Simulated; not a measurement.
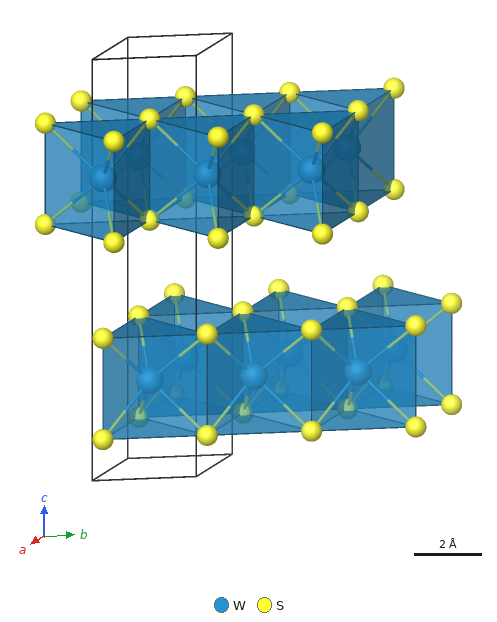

*The structure as given in the input (polyhedral view of the cell of the calculation, repeated 2 × 3 × 1, seen slightly off an axis; polyhedra are completed across the faces of the cell).*

WS2: single-point calculation

The run: single-point calculation of WS2 (6 atoms in the cell). Method and program: DFT PBE, scalar-relativistic, plane waves, PAW, no spin polarisation.

The structure derives from a Materials Project entry. Figures and captions count atoms from 1; the log counts them from 0 in places.

### Input file
```yaml
crystal:
  lattice:
    - [3.18422289, 0.0, 0.0]
    - [-1.59211145, 2.75761792, 0.0]
    - [0.0, 0.0, 12.97828236]
  atoms:
    - { symbol: W, position: [0.33333333, 0.66666667, 0.25] }
    - { symbol: W, position: [0.66666667, 0.33333333, 0.75] }
    - { symbol: S, position: [0.33333333, 0.66666667, 0.62980494] }
    - { symbol: S, position: [0.66666667, 0.33333333, 0.12980494] }
    - { symbol: S, position: [0.33333333, 0.66666667, 0.87019506] }
    - { symbol: S, position: [0.66666667, 0.33333333, 0.37019506] }
basis:
  ecutwfc: 420
kpoints:
  mp_grid: { grid: [6, 6, 2] }
hamiltonian:
  xc: pbe
scf:
  occupations: { method: gaussian, width: 0.1 }
output:
  forces: true
  stress: true
  eigenvalues: true
```

Hardware: 8 threads of Intel Xeon (Sapphire Rapids), 32 GiB of memory available, shared host.

Launched with:
```bash
dft run input.yaml --threads 8 --pin off --max-ram 20480MiB --backend cpu --events-out ev --progress --plain --runs-dir out
```

### The program's output
```
Engine: dft, x86_64-unknown-linux-gnu
Pseudopotentials: kind: paw
Pseudopotential: W, paw, valence charge 14, recommended cutoff 420 eV (normal), W.paw
Pseudopotential: S, paw, valence charge 6, recommended cutoff 420 eV (normal), S.paw
Functional definition: PBE
  parameter kappa = 0.804
  parameter beta = 0.06672455060314922
  exchange = pbe_x(kappa = kappa, mu = beta*pi^2/3)
  correlation = pbe_c(beta = beta)
Crystal: 6 atoms, lattice volume = 113.961 Å³
Basis set: ecut = 420 eV, 2263 PW (Γ), exchange–correlation on 48×48×180 points (8 copies of the dense FFT grid, shifted against one another)
Bands: 32, of which v1, the nominal top of the filled ones, is band 26 counted from 1 (25 counted from 0)
Symmetry: 24 space group operations
Space group: P63/mmc (ITA 194), of the structure as read, at distance tolerance 4.8e-5 Å
k-points: 14 of 72
Non-local potential: W, projectors of the file, l = 0: 3, l = 1: 2, l = 2: 2, l = 3: 1
Non-local potential: S, projectors of the file, l = 0: 2, l = 1: 2, l = 2: 2
PAW form: soft (Blöchl's): semilocal exchange-correlation on the pseudo side does not see the compensation charge
PAW one-centre angular grid: W, 590 points (default); XC on 64 Gauss nodes
PAW one-centre angular grid: S, 110 points (default); XC on 64 Gauss nodes
Initial density: superposition of atomic densities (neutral atoms: chi_scale 0, normalization atom), corrected by the library's trained network
Initial wavefunctions: pseudopotential atomic-orbital guess
Functional: x = pbe(κ = 0.804, μ = 0.2195149727645171), c = pbe(β = 0.06672455060314922)
SCF iter   1: F=—  HF=-24382.831711 eV  |F-HF|=—  |Δ(HF+E_count)|=         —  Δρ=5.29e-3  dr2=2.99e-2  ethr=1.77e-3  ⟨swp⟩=5.9  Hψ=2015  notcnv=0
preconditioner: auto → Resta (q_TF=auto, 2.394 Å⁻¹)  ε∞=7.3  [insulator: Δε(μ)=1.214 eV  Ē_g=8.345 eV  σ=0.100 eV  W_gap=1.00  n_scr=26 (ndim 8)  ℏωp=20.9 eV  f_vac=0.046  D(μ)=0.00/eV (n_scr^D=0)  ε∞_Penn≈7.3]
SCF iter   2: F=—  HF=-24382.834307 eV  |F-HF|=—  |Δ(HF+E_count)|=   2.60e-3  Δρ=2.71e-3  dr2=2.61e-3  ethr=5.76e-5  ⟨swp⟩=2.1  Hψ=699  notcnv=0
SCF iter   3: F=—  HF=-24382.837867 eV  |F-HF|=—  |Δ(HF+E_count)|=   3.56e-3  Δρ=1.30e-3  dr2=6.82e-4  ethr=5.01e-6  ⟨swp⟩=2.3  Hψ=627  notcnv=0
SCF iter   4: F=—  HF=-24382.839159 eV  |F-HF|=—  |Δ(HF+E_count)|=   1.29e-3  Δρ=9.31e-5  dr2=8.35e-6  ethr=1.31e-6  ⟨swp⟩=2.0  Hψ=656  notcnv=0
SCF iter   5: F=—  HF=-24382.839099 eV  |F-HF|=—  |Δ(HF+E_count)|=   5.98e-5  Δρ=2.02e-5  dr2=1.43e-6  ethr=1.61e-8  ⟨swp⟩=2.1  Hψ=741  notcnv=0
SCF iter   6: F=—  HF=-24382.839100 eV  |F-HF|=—  |Δ(HF+E_count)|=   7.34e-7  Δρ=7.83e-6  dr2=1.56e-7  ethr=2.75e-9  ⟨swp⟩=2.0  Hψ=619  notcnv=0
SCF iter   7: F=-24382.839100 eV  HF=-24382.839100 eV  |F-HF|=5.14e-9  |Δ(HF+E_count)|=   1.96e-7  Δρ=2.19e-6  dr2=6.22e-9  ethr=1.92e-10  ⟨swp⟩=9.7  Hψ=2008  notcnv=0
SCF 1 converged in 7 iterations: F = -24382.839100 eV  dr2 = 6.22e-9
  greatest PAW one-centre occupation: 1.000 electrons in one spin orbital (limit 2), on the W atom at site 1 (counted from 0), in its partial waves of l = 0
```

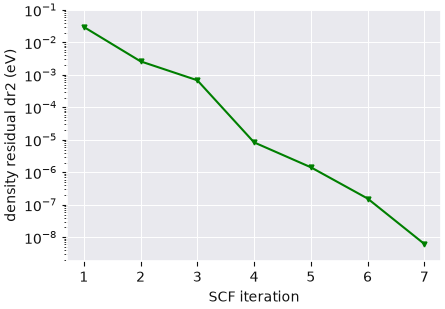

*Convergence of the self-consistent field: density residual dr2 against the SCF iteration.*

The residual falls at every step.

```
SCF converged after 7 iterations
Free energy (F): -24382.839100 eV
Harris-Foulkes:  -24382.839100 eV  (|F-HF|=5.14e-9)
Internal energy: -24382.839100 eV  (E = F + TS)
E sigma→0 (E₀):  -24382.839100 eV
Fermi energy:    11.113753 eV
--- Per-component energies (eV) ---
  E_band       = -429.294211
  E_kinetic    = 1332.127206
  E_local      = -3987.687023  (includes V_loc(G=0)·N_el)
  E_nonlocal   = 114.654169
  E_hartree    = 1605.791123
  E_xc         = -924.125330
  E_vxc        = -829.798695  (∫ρ·V_xc dr)
  E_paw        = -19526.244156  (= ΣΔE_a)
  E_vpaw       = -270.170775  (= ΣTr[D̂ρ^β])
  E_aug_tail   = -0.000118  (compensation charges beyond the density's cutoff)
  E_ewald      = -2997.354970
  E_smearing   = -0.000000  (= −TS)
  E_closure    = 0.000000  (closes the sum)
  Σ components = -24382.839100   (vs F -24382.839100, Δ=0.00e0)
--- Forces (eV/Å), atoms counted from 1 ---
  atom   1  W     -0.00000000    -0.00000000     0.00000000
  atom   2  W      0.00000000    -0.00000000     0.00000000
  atom   3  S     -0.00000000     0.00000000    -0.20717785
  atom   4  S      0.00000000    -0.00000000    -0.20717785
  atom   5  S     -0.00000000     0.00000000     0.20717785
  atom   6  S      0.00000000    -0.00000000     0.20717785
  max |Σ_I F_I| component: 1.16e-17 eV/Å
--- Stress (GPa, compression-positive) ---
        1.217321       0.000000       0.000000
       -0.000000       1.217321       0.000000
        0.000000       0.000000       2.884496
  P = ⅓ Tr σ = 1.7730 GPa (17.730 kbar)
--- Band table (eV; the first three rows and the last of 14) ---
  k-point 0: bands = ["-63.9590", "-63.9590", "-28.2421", "-28.2421", "-28.0894", "-28.0894", "-28.0894", "-28.0894", "-4.8629", "-4.7526", "-3.2494", "-3.0298", "3.3010", "3.9443", "7.0731", "7.0731", "7.0793", "7.0793", "7.1673", "8.3077", "8.3077", "8.3310", "8.3310", "8.7842", "9.5934", "10.5085", "12.8626", "12.8626", "12.8674", "12.8674", "13.0001", "13.0001"]
  k-point 1: bands = ["-63.9590", "-63.9590", "-28.2421", "-28.2421", "-28.0894", "-28.0894", "-28.0894", "-28.0894", "-4.8107", "-4.8107", "-3.1377", "-3.1377", "3.5926", "3.5926", "7.0762", "7.0762", "7.0762", "7.0762", "7.8459", "7.8459", "8.3193", "8.3193", "8.3193", "8.3193", "10.2137", "10.2137", "12.8626", "12.8626", "12.8626", "12.8626", "13.0467", "13.0467"]
  k-point 2: bands = ["-63.9548", "-63.9548", "-28.2267", "-28.2267", "-28.1742", "-28.1742", "-28.1092", "-28.1091", "-4.4226", "-4.3135", "-3.0787", "-2.8864", "3.8073", "4.4384", "6.0855", "6.1162", "6.4603", "7.0545", "7.4893", "7.5067", "7.7076", "7.7380", "8.3318", "9.0112", "9.4757", "9.8067", "12.1902", "12.6588", "12.7182", "12.7750", "12.7779", "12.9558"]
  k-point 13: bands = ["-63.9402", "-63.9402", "-28.3383", "-28.3383", "-28.3044", "-28.3044", "-28.1725", "-28.1725", "-2.3816", "-2.3816", "-2.2544", "-2.2544", "4.1973", "4.1973", "4.6079", "4.6079", "5.4839", "5.4839", "6.0092", "6.0092", "6.7978", "6.7978", "7.6146", "7.6146", "9.9669", "9.9669", "11.7669", "11.7669", "13.3194", "13.3194", "14.0194", "14.0194"]
```

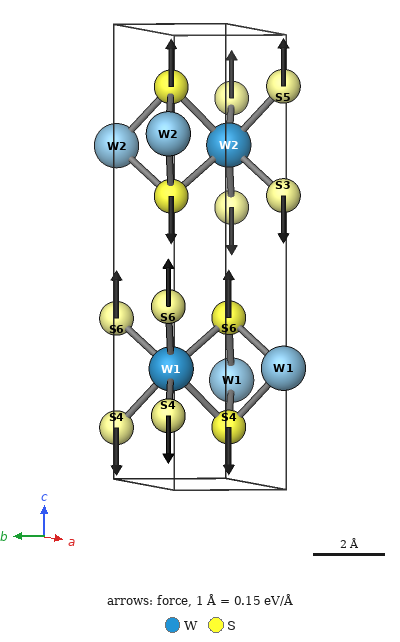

*Forces on the atoms as black arrows (ball-and-stick view of the cell of the calculation, seen at an oblique angle; neighbours outside the cell are drawn fainter; atoms are numbered from 1 in the order of the input).*

The largest act on all 4 S atoms (0.21 eV/Å). The geometry is not a stationary point of this energy.

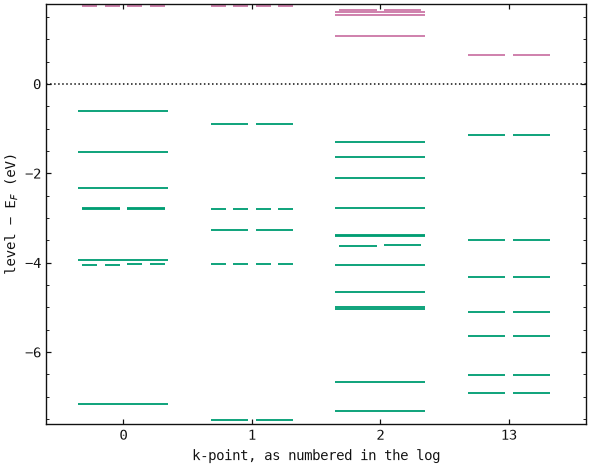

*Kohn–Sham levels near the Fermi level (dotted) at the few k-points that the log prints; levels within 0.02 eV of each other stand side by side.*

Among these points the highest filled and lowest empty levels are 1.26 eV apart; the gap on the full mesh, 1.23 eV, has an edge at a point that isn't printed.

### Key numbers

```tsv
quantity	value
outcome	converged
space group (tolerance 0.01 Å)	P6₃/mmc (194)
electrons treated	52
free energy	−24382.8391 eV
Fermi energy	11.114 eV
gap on the k-point mesh	1.23 eV
pressure	1.77 GPa
largest force (length of the vector)	0.207 eV/Å
peak memory	0.57 GiB
```

Spin–orbit coupling is left out, which matters for W.

Cost: the PBE single point behind this (6 atoms in its input) took 0.47 s (wall time) on 8 threads of Intel Xeon Platinum 8488C (Sapphire Rapids). The machine was shared with other jobs. The program was a development build.
